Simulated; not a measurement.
# Mg on the Si site in CaMg₃Si₄O₁₂: how the atoms around it move

Mg on the Si site in CaMg₃Si₄O₁₂, a crystal with space group C2: neutral, in a supercell of 80 atoms whose total spin moment was set to 2 μB. The atoms were relaxed with PBEsol.

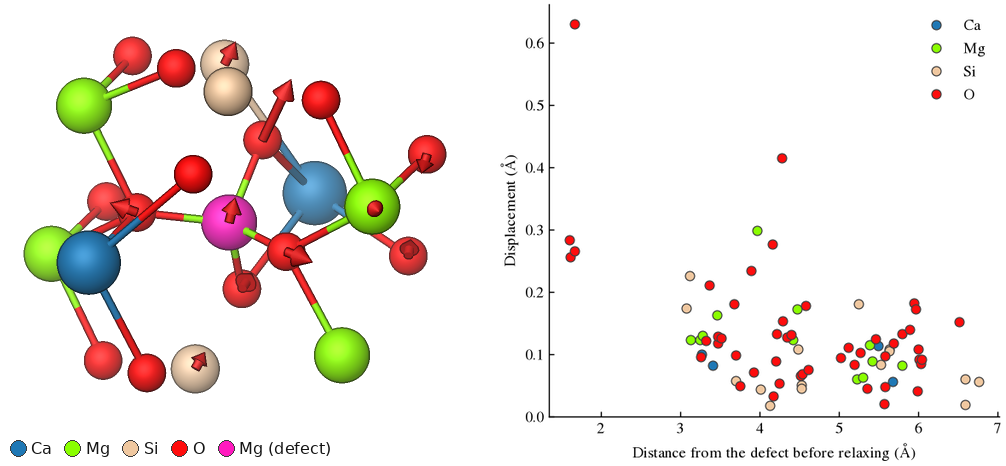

Left: the surroundings of the defect before relaxing, with arrows 2 times as long as the displacements. Right: how far each other atom moves.

The nearest neighbours of the Mg atom are four O. Their distance from it grows from 1.64 to 1.92 Å on average. Mg itself leaves the site's centre by 0.23 Å. The largest displacement of another atom is 0.63 Å; beyond 4.8 Å, half the shortest distance between a defect and its periodic image, no atom moves by more than 0.19 Å.

The run (relaxation of atoms, PBEsol, spin-polarised, Ca4Mg13Si15O48, 80 atoms, k-mesh 1×1×1, cutoff 420 eV) took 8.4 min on 4 threads of Arm Neoverse V2, shared host.
